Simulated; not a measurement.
# Infrared spectrum of KI from first principles

KI (space group Pm3̄m, No. 221); a = 4.121 Å. Zone-centre modes computed with LDA by linear response. Each line is drawn with a width of 4 cm⁻¹, chosen for the plot; the lines are those of transverse modes, and the longitudinal ones of polar modes lie higher.

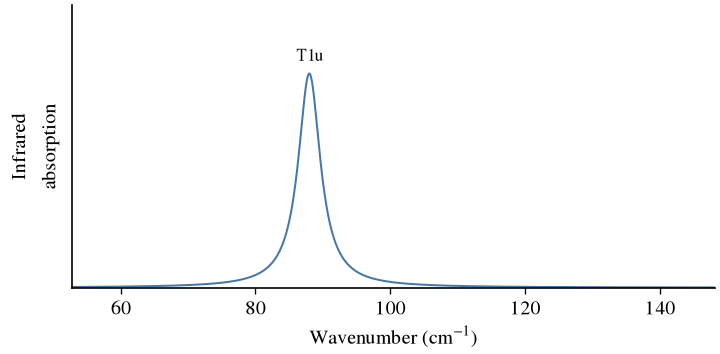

With two atoms in the primitive cell there are 3 optical modes. The two transverse ones lie at 88.0 cm⁻¹; the longitudinal one is lifted by its electric field. No mode appears in both spectra, as must be in a crystal with inversion symmetry. The vibrations raise the dielectric constant from 3.58 (electrons alone) to 8.15. By the Lyddane–Sachs–Teller relation the longitudinal partner of the single infrared mode then lies at 133 cm⁻¹.

KI normally takes another structure (Fm3̄m).

Measured cost: 89 s on 2 threads of Intel Xeon Platinum 8375C at 2.90GHz (Ice Lake), shared host (DFPT phonons and Raman tensors, LDA, KI, 2 atoms, k-mesh 6×6×6, cutoff 979.6 eV).
